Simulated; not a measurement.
**Run report: Ca₁₅CoS₁₆ (charge +1), geometry relaxation (part 1 of 3)**

The run: geometry relaxation of Ca₁₅CoS₁₆ (defect cell, 32 atoms in the cell, total charge +1). Method and program: DFT PBE, scalar-relativistic, plane waves, PAW, spin-polarised.

The structure derives from a Materials Project entry. It belongs to a series of runs on one base structure; here: Co on a Ca site (a), charge +1, atoms relaxed at the host's cell, started again with a moment of 2 μB. Figures and captions count atoms from 1; the log counts them from 0 in places.

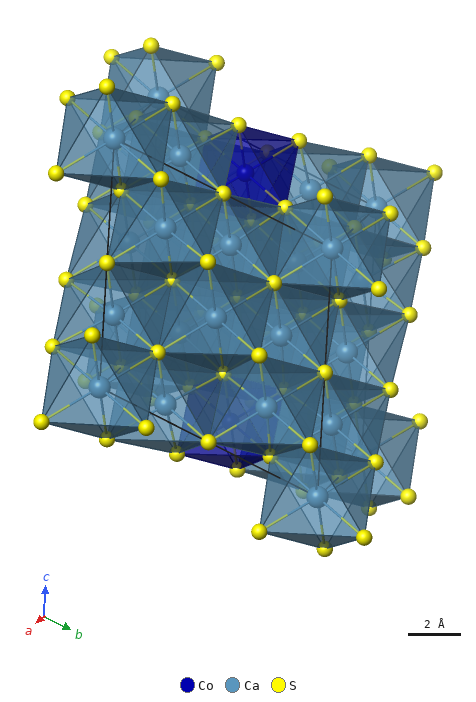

Figure 1. The starting structure (polyhedral view of the cell of the calculation, seen slightly off an axis; polyhedra are completed across the faces of the cell).

The input:
```yaml
crystal:
  lattice:
    - [-5.7117999145, 5.7117999145, 5.7117999145]
    - [5.7117999145, -5.7117999145, 5.7117999145]
    - [5.7117999145, 5.7117999145, -5.7117999145]
  atoms:
    - { symbol: Co, position: [0.5, 0.5, 0.0], spin: 2.0 }
    - { symbol: Ca, position: [0.5, 0.7484615119, 0.7515384881] }
    - { symbol: Ca, position: [0.5, 0.0, 0.5] }
    - { symbol: Ca, position: [0.7484615119, 0.2515384881, 0.0] }
    - { symbol: Ca, position: [0.5, 0.2515384881, 0.2484615119] }
    - { symbol: Ca, position: [0.7484615119, 0.5, 0.7515384881] }
    - { symbol: Ca, position: [0.7484615119, 0.7484615119, 0.4969230239] }
    - { symbol: Ca, position: [0.0, 0.0, 0.0] }
    - { symbol: Ca, position: [0.7484615119, -0.0030769761, 0.2484615119] }
    - { symbol: Ca, position: [0.0030769761, 0.2515384881, 0.7515384881] }
    - { symbol: Ca, position: [0.0, 0.5, 0.5] }
    - { symbol: Ca, position: [0.2515384881, 0.7484615119, 0.0] }
    - { symbol: Ca, position: [-0.0030769761, 0.7484615119, 0.2484615119] }
    - { symbol: Ca, position: [0.2515384881, 0.0030769761, 0.7515384881] }
    - { symbol: Ca, position: [0.2515384881, 0.2515384881, 0.5030769761] }
    - { symbol: Ca, position: [0.2515384881, 0.5, 0.2484615119] }
    - { symbol: S, position: [0.5, 0.7308051744, 0.2308051744] }
    - { symbol: S, position: [0.5, 0.0, 0.0] }
    - { symbol: S, position: [0.5, 0.2691948256, 0.7691948256] }
    - { symbol: S, position: [0.7308051744, 0.5, 0.2308051744] }
    - { symbol: S, position: [0.5, 0.5, 0.5] }
    - { symbol: S, position: [0.7308051744, 0.7308051744, 0.0] }
    - { symbol: S, position: [0.75, 0.0, 0.75] }
    - { symbol: S, position: [0.0, 0.25, 0.25] }
    - { symbol: S, position: [0.75, 0.25, 0.5] }
    - { symbol: S, position: [0.0, 0.5, 0.0] }
    - { symbol: S, position: [0.0, 0.75, 0.75] }
    - { symbol: S, position: [0.25, 0.0, 0.25] }
    - { symbol: S, position: [0.0, 0.0, 0.5] }
    - { symbol: S, position: [0.2691948256, 0.2691948256, 0.0] }
    - { symbol: S, position: [0.2691948256, 0.5, 0.7691948256] }
    - { symbol: S, position: [0.25, 0.75, 0.5] }
  host:
    lattice:
      - [0.0, 2.8558999573, 2.8558999573]
      - [2.8558999573, 0.0, 2.8558999573]
      - [2.8558999573, 2.8558999573, 0.0]
    atoms:
      - { symbol: Ca, position: [0.0, 0.0, 0.0] }
      - { symbol: S, position: [0.5, 0.5, 0.5] }
total_charge: 1
basis:
  ecutwfc: 420
  xc_grid: 2
kpoints:
  mp_grid: { grid: [2, 2, 2], shift: [0.5, 0.5, 0.5] }
hamiltonian:
  xc: pbe
scf:
  occupations: { method: gaussian, width: 0.01 }
output:
  forces: true
  stress: false
  eigenvalues: true
  populations: true
  charged_corrections:
    defect_position: [0.5, 0.5, 0.0]
    epsilon: [[12.1717, 0.0, 0.0], [0.0, 12.1717, 0.0], [0.0, 0.0, 12.1717]]
  write_density: true
  write_potential: true
  elf: true
  volumetric_format: npy
magnetization:
  spin_polarized: true
relax:
  adjacent_minimum: "off"
  f_tol: 0.025
  max_steps: 45
```

Launch command:
```bash
dft run input.yaml --threads 4 --pin off --max-ram 6144MiB --backend cpu --events-out ev --progress --plain --runs-dir out
```

What the program printed:
```
Engine: dft, aarch64-unknown-linux-gnu
Pseudopotentials: kind: paw
Pseudopotential: Co, paw, valence charge 17, recommended cutoff 420 eV (normal), Co.paw
Pseudopotential: Ca, paw, valence charge 10, recommended cutoff 420 eV (normal), Ca.paw
Pseudopotential: S, paw, valence charge 6, recommended cutoff 420 eV (normal), S.paw
Functional definition: PBE
  parameter kappa = 0.804
  parameter beta = 0.06672455060314922
  exchange = pbe_x(kappa = kappa, mu = beta*pi^2/3)
  correlation = pbe_c(beta = beta)
Crystal: 32 atoms, lattice volume = 745.382 Å³
Basis set: ecut = 420 eV, 14627 PW (Γ), exchange–correlation on 144×144×144 points (8 copies of the dense FFT grid, shifted against one another)
Bands: 164, of which v1, the nominal top of the filled ones, is band 131 counted from 1 (130 counted from 0)
Symmetry: 48 space group operations
Space group: Im-3m (ITA 229), of the structure as read, at distance tolerance 9.1e-5 Å
Magnetic group: BNS 229.140 (UNI 1642), of the structure as read, at distance tolerance 9.1e-5 Å
k-points: 2 of 8
Non-local potential: Co, projectors of the file, l = 0: 3, l = 1: 2, l = 2: 3, l = 3: 1
Non-local potential: Ca, projectors of the file, l = 0: 3, l = 1: 2, l = 2: 2
Non-local potential: S, projectors of the file, l = 0: 2, l = 1: 2, l = 2: 2
PAW form: soft (Blöchl's): semilocal exchange-correlation on the pseudo side does not see the compensation charge
PAW one-centre angular grid: Co, 590 points (default); XC on 64 Gauss nodes
PAW one-centre angular grid: Ca, 110 points (default); XC on 64 Gauss nodes
PAW one-centre angular grid: S, 110 points (default); XC on 64 Gauss nodes
Initial density: superposition of atomic densities (chi_scale 0.1, normalization cell, long waves kept (reshape's long-wave potential 0.18 eV rms))
Starting moments: Σ|m| = 2 μB on 1 of 32 sites
Initial wavefunctions: pseudopotential atomic-orbital guess
Functional: x = pbe(κ = 0.804, μ = 0.2195149727645171), c = pbe(β = 0.06672455060314922)
SCF iter   1: F=—  HF=-46890.061149 eV  |F-HF|=—  |Δ(HF+E_count)|=         —  Δρ=2.87e-2 (↑2.23e-2 ↓2.87e-2)  dr2=3.11e1  dr2_m=1.15e0  M=3.000 μB ∫|m|=3.033 μB  β_m=0.30  ethr=3.10e-3  ⟨swp⟩=10.2  Hψ=3259  notcnv=0  defer=60
Mixer restart at iter 1: flushing history
preconditioner: auto → Resta (q_TF=auto, 2.292 Å⁻¹)  ε∞=5.8  [insulator: Δε(μ)=0.027 eV  Ē_g=7.154 eV  σ=0.010 eV  W_gap=0.50  n_scr=140 (ndim 8)  ℏωp=15.7 eV  f_vac=0.000  D(μ)=110.19/eV (n_scr^D=1744)  ε∞_Penn≈5.8]
spin=Collinear: Resta preconditioning applied to the charge; magnetization (m = ρ↑ − ρ↓) channel mixes plain (no charge-response kernel on spin).
SCF iter   2: F=—  HF=-46884.598704 eV  |F-HF|=—  |Δ(HF+E_count)|=    5.46e0  Δρ=1.75e-2 (↑1.75e-2 ↓1.58e-2)  dr2=1.11e1  dr2_m=6.05e-1  M=3.000 μB ∫|m|=3.032 μB  β_m=0.51  ethr=3.10e-3  ⟨swp⟩=3.8  Hψ=1271  notcnv=0  defer=105
SCF iter   3: F=—  HF=-46882.002506 eV  |F-HF|=—  |Δ(HF+E_count)|=    2.60e0  Δρ=1.32e-2 (↑5.19e-3 ↓1.32e-2)  dr2=2.13e0  dr2_m=2.06e-1  M=3.538 μB ∫|m|=3.585 μB  β_m=0.50  ethr=3.10e-3  ⟨swp⟩=4.0  Hψ=1282  notcnv=0  defer=104
SCF iter   4: F=—  HF=-46881.709473 eV  |F-HF|=—  |Δ(HF+E_count)|=   2.93e-1  Δρ=5.96e-3 (↑5.96e-3 ↓3.57e-3)  dr2=5.77e-1  dr2_m=2.22e-2  M=3.879 μB ∫|m|=3.922 μB  β_m=0.57  ethr=8.14e-4  ⟨swp⟩=3.5  Hψ=1292  notcnv=0  defer=104
SCF iter   5: F=—  HF=-46881.800905 eV  |F-HF|=—  |Δ(HF+E_count)|=   9.14e-2  Δρ=1.80e-3 (↑1.80e-3 ↓1.51e-3)  dr2=9.82e-2  dr2_m=1.17e-3  M=4.000 μB ∫|m|=4.064 μB  β_m=0.66  ethr=2.20e-4  ⟨swp⟩=3.0  Hψ=1315  notcnv=0  defer=104
SCF iter   6: F=—  HF=-46881.813825 eV  |F-HF|=—  |Δ(HF+E_count)|=         —  Δρ=7.68e-4 (↑3.49e-4 ↓7.68e-4)  dr2=7.86e-3  dr2_m=5.71e-4  M=4.000 μB ∫|m|=4.082 μB  β_m=0.66  ethr=3.75e-5  ⟨swp⟩=3.8  Hψ=909  notcnv=0  defer=104
Mixer restart at iter 6: flushing history
SCF iter   7: F=—  HF=-46881.818193 eV  |F-HF|=—  |Δ(HF+E_count)|=   4.37e-3  Δρ=3.33e-4 (↑3.33e-4 ↓2.96e-4)  dr2=2.45e-3  dr2_m=2.13e-5  M=4.000 μB ∫|m|=4.082 μB  β_m=0.67  ethr=3.00e-6  ⟨swp⟩=4.0  Hψ=1321  notcnv=0  defer=99
SCF iter   8: F=—  HF=-46881.818825 eV  |F-HF|=—  |Δ(HF+E_count)|=   6.32e-4  Δρ=7.90e-4 (↑2.51e-4 ↓7.90e-4)  dr2=6.49e-3  dr2_m=5.59e-4  M=4.000 μB ∫|m|=4.083 μB  β_m=0.33  ethr=9.33e-7  ⟨swp⟩=3.0  Hψ=1211  notcnv=0  defer=99  recentre
SCF iter   9: F=—  HF=-46881.819127 eV  |F-HF|=—  |Δ(HF+E_count)|=   3.02e-4  Δρ=1.29e-4 (↑1.29e-4 ↓9.67e-5)  dr2=3.78e-4  dr2_m=1.41e-5  M=4.000 μB ∫|m|=4.082 μB  β_m=0.59  ethr=9.33e-7  ⟨swp⟩=3.0  Hψ=1205  notcnv=0  defer=99
SCF iter  10: F=—  HF=-46881.819479 eV  |F-HF|=—  |Δ(HF+E_count)|=   3.53e-4  Δρ=1.52e-4 (↑3.01e-5 ↓1.52e-4)  dr2=2.11e-4  dr2_m=2.85e-5  M=4.000 μB ∫|m|=4.082 μB  β_m=0.80  ethr=1.44e-7  ⟨swp⟩=2.0  Hψ=1083  notcnv=0  defer=99
SCF iter  11: F=—  HF=-46881.819510 eV  |F-HF|=—  |Δ(HF+E_count)|=   3.05e-5  Δρ=3.49e-5 (↑1.86e-5 ↓3.49e-5)  dr2=1.77e-5  dr2_m=5.63e-7  M=4.000 μB ∫|m|=4.083 μB  β_m=0.81  ethr=8.04e-8  ⟨swp⟩=2.0  Hψ=1182  notcnv=0  defer=99
SCF iter  12: F=—  HF=-46881.819512 eV  |F-HF|=—  |Δ(HF+E_count)|=   1.96e-6  Δρ=1.72e-5 (↑3.00e-6 ↓1.72e-5)  dr2=2.82e-6  dr2_m=3.67e-7  M=4.000 μB ∫|m|=4.083 μB  β_m=0.90  ethr=6.75e-9  ⟨swp⟩=2.0  Hψ=1182  notcnv=0  defer=99
SCF iter  13: F=-46881.819509 eV  HF=-46881.819512 eV  |F-HF|=3.19e-6  |Δ(HF+E_count)|=   4.75e-7  Δρ=1.98e-5 (↑1.29e-6 ↓1.98e-5)  dr2=3.58e-6  dr2_m=5.98e-7  M=4.000 μB ∫|m|=4.083 μB  ethr=1.07e-9  ⟨swp⟩=28.0  Hψ=6314  notcnv=0
SCF 1 converged in 13 iterations: F = -46881.819509 eV  dr2 = 3.58e-6
  greatest PAW one-centre occupation: 1.003 electrons in one spin orbital (limit 2), on the Co atom at site 0 (counted from 0), in its partial waves of l = 1
relax step   1: F+E_penalty+E_count = -46881.81950917 eV  Δ(F+E_penalty+E_count) = +0.000e0 eV  max|allowed force component| = 8.222e-3 eV/Å  Δτ_max = 0.0000 Å  (13 SCF iters, dr2 threshold 1.56e-5 eV, accepted)
Initial density: handed on by an earlier stage of this run
Starting moments: Σ|m| = 2 μB on 1 of 32 sites; this step starts from the density that it was given
Initial wavefunctions: those handed on with the density
iter 1 solved again at ethr=1.34e-11 eV; its pass at ethr=3.10e-3 eV (dr2=3.51e-8 eV) is discarded
SCF iter   1: F=—  HF=-46881.819512 eV  |F-HF|=—  |Δ(HF+E_count)|=         —  Δρ=1.62e-6 (↑1.19e-6 ↓1.62e-6)  dr2=3.50e-8  dr2_m=1.54e-9  M=4.000 μB ∫|m|=4.083 μB  β_m=0.65  ethr=1.34e-11  ⟨swp⟩=1.0  Hψ=1544  notcnv=0
preconditioner: auto → Kerker (q_TF=auto, 1.971 Å⁻¹)  [metal: Δε(μ)=0.008 eV  Ē_g=8.130 eV  σ=0.010 eV  W_gap=0.39  n_scr=86 (ndim 8)  ℏωp=15.7 eV  f_vac=0.000  D(μ)=65.51/eV (n_scr^D=790)]
spin=Collinear: Kerker preconditioning applied to the charge; magnetization (m = ρ↑ − ρ↓) channel mixes plain (no charge-response kernel on spin).
SCF iter   2: F=—  HF=-46881.819512 eV  |F-HF|=—  |Δ(HF+E_count)|=   1.48e-8  Δρ=3.38e-6 (↑8.25e-7 ↓3.38e-6)  dr2=1.00e-7  dr2_m=2.84e-8  M=4.000 μB ∫|m|=4.083 μB  β_m=0.46  ethr=1.33e-11  ⟨swp⟩=2.0  Hψ=1182  notcnv=0
SCF iter   3: F=—  HF=-46881.819512 eV  |F-HF|=—  |Δ(HF+E_count)|=   4.76e-9  Δρ=6.15e-7 (↑2.17e-7 ↓6.15e-7)  dr2=5.09e-9  dr2_m=6.15e-10  M=4.000 μB ∫|m|=4.083 μB  β_m=0.64  ethr=1.33e-11  ⟨swp⟩=2.0  Hψ=1182  notcnv=0
SCF iter   4: F=-46881.819512 eV  HF=-46881.819512 eV  |F-HF|=2.17e-8  |Δ(HF+E_count)|=   3.45e-9  Δρ=1.62e-6 (↑1.59e-7 ↓1.62e-6)  dr2=2.46e-8  dr2_m=5.13e-9  M=4.000 μB ∫|m|=4.083 μB  ethr=1.94e-12  ⟨swp⟩=4.2  Hψ=3229  notcnv=0
SCF 2 converged in 4 iterations: F = -46881.819512 eV  dr2 = 2.46e-8
relax step   2: F+E_penalty+E_count = -46881.81951224 eV  Δ(F+E_penalty+E_count) = -3.074e-6 eV  max|allowed force component| = 8.036e-3 eV/Å  Δτ_max = 0.0000 Å  (4 SCF iters, accepted)
```

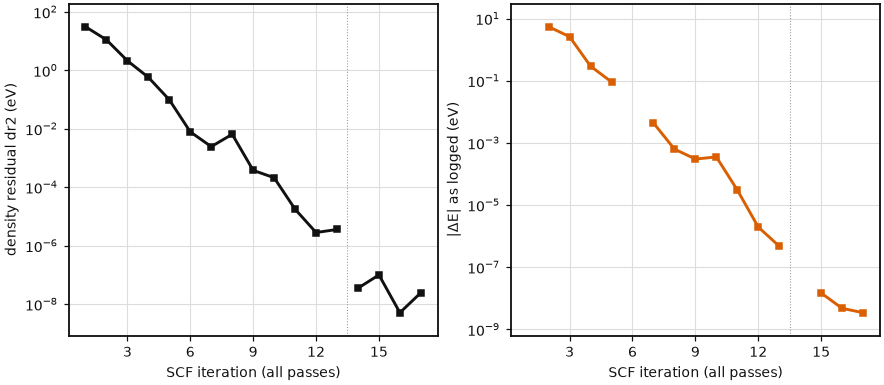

Figure 2. Convergence of the self-consistent field: density residual dr2 and size of the energy change against the SCF iteration. The dotted lines part the SCF passes of the relaxation: geometry steps, rejected trials and re-solves on a re-selected basis. The passes take 13 and 4 iterations.

```
SCF converged after 4 iterations
Magnetization: 4.0000 μB (133.0000 up, 129.0000 down)
Absolute magnetization: 4.0829 μB (∫|ρ↑−ρ↓|, with the PAW one-centre terms)
Spin contamination: 0.0123 ħ² per cell (⟨S²⟩ above its minimum at these occupations)
Per-site moments (μB) at R_I (Å): [(2.6519496411989567, 1.087608204708364), (0.001118159451292545, 1.1737615280539482), (0.011325814721503433, 1.1780587323656249), (0.0011181594512927118, 1.173761528053948), (0.0011181594512924423, 1.173761528053948), (0.001118159451292511, 1.1737615280539482), (0.0011181594512925442, 1.1737615280539484), (0.011325814721503952, 1.1780587323656246), (0.0011181594512923458, 1.1737615280539482), (0.0011181594512923798, 1.173761528053948), (0.011325814721503461, 1.1780587323656249), (0.0011181594512927554, 1.173761528053948), (0.0011181594512923452, 1.1737615280539482), (0.0011181594512924048, 1.173761528053948), (0.001118159451292359, 1.1737615280539473), (0.0011181594512925195, 1.173761528053948), (0.12178225535059803, 1.0876082047083644), (0.01897822215054336, 1.1781033459349752), (0.12178225535059786, 1.087608204708364), (0.12178225535059792, 1.0876082047083644), (0.018978222150543657, 1.1781033459349755), (0.12178225535059818, 1.0876082047083644), (0.020598171543872768, 1.1780587323656246), (0.02059817154387282, 1.178058732365625), (0.020598171543873025, 1.1780587323656249), (0.018978222150544708, 1.1781033459349752), (0.02059817154387301, 1.1780587323656246), (0.020598171543872758, 1.178058732365625), (0.018978222150543768, 1.1781033459349755), (0.12178225535059803, 1.087608204708364), (0.12178225535059793, 1.087608204708364), (0.020598171543873035, 1.1780587323656249)]
Free energy (F): -46881.819512 eV
Harris-Foulkes:  -46881.819512 eV  (|F-HF|=2.17e-8)
Internal energy: -46881.816237 eV  (E = F + TS)
E sigma→0 (E₀):  -46881.817874 eV
Entropy (-TS):   -0.003276 eV (-0.102 meV/atom)
Fermi energy:    5.881279 eV
--- Per-component energies (eV) ---
  E_band       = -2520.645553
  E_kinetic    = 6318.829476
  E_local      = -17372.630487  (includes V_loc(G=0)·N_el)
  E_nonlocal   = 1861.456341
  E_hartree    = 6192.101550
  E_xc         = -3777.244872
  E_vxc        = -4179.419603  (∫ρ·V_xc dr)
  E_paw        = -23994.449030  (= ΣΔE_a)
  E_vpaw       = -1533.097621  (= ΣTr[D̂ρ^β])
  E_aug_tail   = -0.000016  (compensation charges beyond the density's cutoff)
  E_ewald      = -16109.879199
  E_smearing   = -0.003276  (= −TS)
  E_closure    = 0.000000  (closes the sum)
  E_deformation_potential = 14.104021  (in the stress; not in F)
  Σ components = -46881.819512   (vs F -46881.819512, Δ=0.00e0)
```

Time and hardware: the PBE relaxation behind this (32 atoms in its input) took 36 s on 4 threads of Arm Neoverse V1, with a peak memory of 2.2 GiB. The machine was shared, so the time is rough. The program was a development build.
